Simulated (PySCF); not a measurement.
**SiNH3 (SMILES [N][SiH3]) at UM06-2X/STO-6G**

What is the energy change on altering one bond length of SiNH3 at UM06-2X/STO-6G? 

The results are computed with PySCF 2.14.0.

15 further runs of the same task are left out: 4 that didn't finish, 11 set aside as unsound or not needed.

### 1 The system as given

SiNH3 has 5 atoms, charge 0, and is taken as a triplet. SMILES: `[N][SiH3]`. The coordinates come from a GFN2-xTB relaxation.

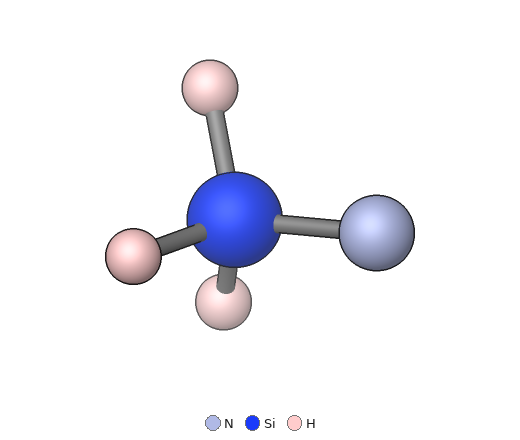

The structure, seen from a chosen angle (nitrogen light blue, silicon blue, hydrogen pink).

### 2 The energy at UM06-2X/STO-6G

input.py reads:

```python
from pyscf import gto, dft

molecule = gto.Mole()
molecule.atom = [
    ('N', (-1.536630, 0.334330, 0.479510)),
    ('Si', (0.010240, -0.002340, -0.003820)),
    ('H', (0.064950, -0.313200, -1.445390)),
    ('H', (0.555100, -1.162980, 0.727210)),
    ('H', (0.906340, 1.144190, 0.242490)),
]
molecule.verbose = 4
molecule.basis = 'sto-6g'
molecule.max_memory = 1860
molecule.spin = 2
molecule.build()

ks = dft.UKS(molecule, xc='m06-2x')
ks.conv_tol = 1e-10
ks.grids.level = 5
ks.kernel()
if not ks.converged:
    ks = ks.newton().run(ks.mo_coeff, ks.mo_occ)

etot = ks.e_tot
print('Final energy', etot)
```

Run with:

```bash
$ OMP_NUM_THREADS=1 python input.py
```

Standard output:

```text
PySCF version 2.14.0

[INPUT] num. atoms = 5
[INPUT] num. electrons = 24
[INPUT] charge = 0
[INPUT] spin (= nelec alpha-beta = 2S) = 2
[INPUT] symmetry False subgroup None
[INPUT] Mole.unit = angstrom
[INPUT] Symbol           X                Y                Z      unit          X                Y                Z       unit  Magmom
[INPUT]  1 N     -1.536630000000   0.334330000000   0.479510000000 AA   -2.903809854790   0.631792135226   0.906142573990 Bohr   0.0
[INPUT]  2 Si     0.010240000000  -0.002340000000  -0.003820000000 AA    0.019350795516  -0.004421959131  -0.007218753796 Bohr   0.0
[INPUT]  3 H      0.064950000000  -0.313200000000  -1.445390000000 AA    0.122737711791  -0.591862222214  -2.731391243185 Bohr   0.0
[INPUT]  4 H      0.555100000000  -1.162980000000   0.727210000000 AA    1.048986971746  -2.197713688347   1.374227735045 Bohr   0.0
[INPUT]  5 H      0.906340000000   1.144190000000   0.242490000000 AA    1.712734375738   2.162205734466   0.458239687946 Bohr   0.0

nuclear repulsion = 51.355040869041
number of shells = 11
number of NR pGTOs = 102
number of NR cGTOs = 17
basis = sto-6g
ecp = {}

******** <class 'pyscf.dft.uks.UKS'> ********
method = UKS
initial guess = minao
damping factor = 0
level_shift factor = 0
DIIS = <class 'pyscf.scf.diis.CDIIS'>
diis_start_cycle = 1
diis_space = 8
diis_damp = 0
SCF conv_tol = 1e-10
SCF conv_tol_grad = None
SCF max_cycles = 50
direct_scf = True
direct_scf_tol = 1e-13
number electrons alpha = 13  beta = 11
XC library pyscf.dft.libxc version 7.0.0
    S. Lehtola, C. Steigemann, M. J.T. Oliveira, and M. A.L. Marques.,  SoftwareX 7, 1–5 (2018)
XC functionals = m06-2x
    Y. Zhao and D. G. Truhlar.,  Theor. Chem. Acc. 120, 215 (2008)
    Y. Zhao and D. G. Truhlar.,  Theor. Chem. Acc. 120, 215 (2008)
radial grids:
    Treutler-Ahlrichs [JCP 102, 346 (1995); DOI:10.1063/1.469408] (M4) radial grids

becke partition: Becke, JCP 88, 2547 (1988); DOI:10.1063/1.454033
pruning grids: <function nwchem_prune>
grids dens level: 5
symmetrized grids: False
atomic radii adjust function: <function treutler_atomic_radii_adjust>
small_rho_cutoff = 0
Set gradient conv threshold to 1e-05
tot grids = 156288
init E= -344.363123439261
[... the frontier-level lines of each cycle are left out ...]


cycle= 1 E= -344.559936408821  delta_E= -0.197  |g|= 0.222  |ddm|= 1.89
cycle= 2 E= -344.603077486794  delta_E= -0.0431  |g|= 0.137  |ddm|= 0.596
cycle= 3 E= -344.619393171709  delta_E= -0.0163  |g|= 0.019  |ddm|= 0.269
cycle= 4 E= -344.620244325133  delta_E= -0.000851  |g|= 0.00363  |ddm|= 0.069
cycle= 5 E= -344.620268807575  delta_E= -2.45e-05  |g|= 0.00119  |ddm|= 0.01
cycle= 6 E= -344.620271623083  delta_E= -2.82e-06  |g|= 0.000428  |ddm|= 0.00424
cycle= 7 E= -344.620271952706  delta_E= -3.3e-07  |g|= 5.53e-05  |ddm|= 0.00157
cycle= 8 E= -344.620271959618  delta_E= -6.91e-09  |g|= 1.3e-05  |ddm|= 0.000233
cycle= 9 E= -344.620271959975  delta_E= -3.57e-10  |g|= 2.13e-06  |ddm|= 5.91e-05
cycle= 10 E= -344.620271959983  delta_E= -8.07e-12  |g|= 1.68e-07  |ddm|= 1.02e-05
Extra cycle  E= -344.620271959984  delta_E= -5.68e-13  |g|= 6.36e-08  |ddm|= 5.77e-07
converged SCF energy = -344.620271959984  <S^2> = 2.0059356  2S+1 = 3.0039545
Final energy -344.62027195998405
```

Wall time 5.7 s (1 thread of Intel Xeon Platinum 8559C (Emerald Rapids), shared host); peak memory 0.21 GiB.

### 3 The distorted shape at the same level

mol.xyz reads:

```xyz
5
H3NSi
N     -2.253530    -0.582919     0.282457
Si    -0.706660    -0.919589    -0.200873
H     -0.651950    -1.230449    -1.642443
H     -0.161800    -2.080229     0.530157
H      0.906340     1.144190     0.242490
```

input.py reads:

```python
from pyscf import gto, dft

mol = gto.Mole()
mol.atom = 'mol.xyz'
mol.max_memory = 1860
mol.basis = 'sto-6g'
mol.verbose = 3
mol.spin = 2
mol.build()

mf = dft.UKS(mol, xc='m06-2x')
mf.conv_tol = 1e-10
mf.grids.level = 5
mf.kernel()
if not mf.converged:
    mf = mf.newton().run(mf.mo_coeff, mf.mo_occ)

etot = mf.e_tot
print('Final energy', etot)
```

Run with:

```bash
$ OMP_NUM_THREADS=1 python input.py
```

Standard output:

```text
WARN: HOMO -0.178344424632911 >= LUMO -0.213402152034772

converged SCF energy = -344.468153162892  <S^2> = 2.3925289  2S+1 = 3.2511714
Final energy -344.46815316289167
```

Run time: 7.2 s. Hardware: 1 thread of Intel Xeon Platinum 8559C (Emerald Rapids), shared host; peak memory 0.21 GiB.

### 4 Summary of results

At UM06-2X/STO-6G:

| quantity | value |
| --- | --- |
| first shape: total energy | -344.62027 Eh |
| first shape: dipole moment | 1.25 D |
| first shape: HOMO energy (highest over α and β) | -6.78 eV |
| first shape: LUMO energy (lowest over α and β) | 2.60 eV |
| first shape: ⟨S²⟩ | 2.006 |
| distorted shape: total energy | -344.46815 Eh |
| distorted shape: dipole moment | 1.74 D |
| distorted shape: HOMO energy (highest over α and β) | -5.62 eV |
| distorted shape: LUMO energy (lowest over α and β) | 2.22 eV |
| distorted shape: ⟨S²⟩ | 2.393 |
| energy change with the Si2–H5 bond stretched from 1.476 to 2.657 Å | 4.139 eV |

What this shows: With the Si2–H5 bond stretched from 1.476 to 2.657 Å the energy rises by 4.14 eV (399 kJ/mol). The first shape isn't relaxed at this level, so the change isn't measured from a minimum. The minimal basis adds a large error of its own. ⟨S²⟩ (distorted shape) is 2.39 where a pure triplet has 2.00: the reference is spin-contaminated. Mulliken charges (distorted shape) run from -0.30 on N1 to +0.56 on Si2; they depend strongly on the basis.
